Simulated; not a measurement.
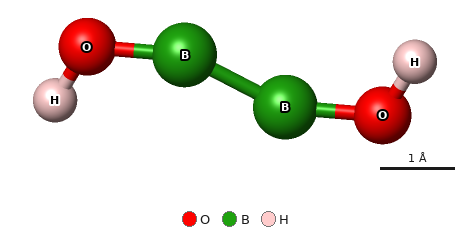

Fig. 1: The input geometry (ball-and-stick view, seen at a tilt). Bond lengths as drawn: B–B 1.55 Å, B–O 1.32 Å and H–O 0.96 Å.

# Single-point calculation of B₂H₂O₂

The run: single-point calculation of B₂H₂O₂. Method and program: RKS r2SCAN-D4/def2-TZVPP.

The geometry comes from this level: PBE0-D4/def2-TZVP.

## Input file
```yaml
crystal:
  periodic: [false, false, false]
  atoms:
    - {symbol: O, position_ang: [-0.032340, -0.807265, -1.886960]}
    - {symbol: B, position_ang: [-0.214757, -0.364934, -0.651778]}
    - {symbol: B, position_ang: [0.214636, 0.365378, 0.651628]}
    - {symbol: O, position_ang: [0.032351, 0.807197, 1.887011]}
    - {symbol: H, position_ang: [0.828212, -0.603431, -2.270181]}
    - {symbol: H, position_ang: [-0.828104, 0.603054, 2.270282]}
basis:
  gaussian: {orbitals: def2-TZVPP}
hamiltonian: {xc: r2scan, dispersion: d4}
```

Machine: 2 threads of Arm Neoverse V1, 95 GiB of memory available, shared host.

Command:
```bash
dft run in.yaml --threads 2 --pin off --events-out ev --progress --plain --max-ram 4352MiB
```

## The program's output
```
Functional definition: r2SCAN
  name "r2SCAN"
  cite "Furness, Kaplan, Ning, Perdew & Sun, J. Phys. Chem. Lett. 11, 8208 (2020) doi:10.1021/acs.jpclett.0c02405"
  cite "Furness, Kaplan, Ning, Perdew & Sun, J. Phys. Chem. Lett. 11, 9248 (2020) doi:10.1021/acs.jpclett.0c03077"
  parent r2scan
  parameter k0 = 0.174
  parameter k1 = 0.065
  parameter a1 = 4.9479
  exchange = r2scan_x(k0 = k0, k1 = k1, a1 = a1)
  correlation = r2scan_c
758 factors; their error is unknown
mean field evaluation 1: about -5469.7124 eV, gradient 6.8e1 eV
mean field evaluation 2: about -5452.2351 eV, gradient 1.2e2 eV
mean field evaluation 4: about -5477.3498 eV, gradient 3.1e0 eV
mean field evaluation 8: about -5477.3838 eV, gradient 1.6e-2 eV
mean field evaluation 16: about -5477.3766 eV, gradient 1.2e-4 eV
mean field -5477.37656239 eV, -201.2898759687 hartree, gradient 8.5e-6 eV, S^2 0.000000; 0 other end points of the search recorded, 0 dependent functions left out
reference -5477.37657359 eV, -201.2898763802 hartree; 14, 14 occupied and 138, 138 virtual orbitals, 758 factors
Total energy: -5477.39597193 eV, -201.2905892559 hartree
```

## Key numbers

```csv
quantity,value
outcome,converged
total energy,−5477.3960 eV
mean-field energy,−5477.3766 eV
dispersion energy,−0.0194 eV
SCF solution under orbital rotations,stable
wall time,3.1 s (CPU time 5.8 s)
peak memory,0.15 GiB
```
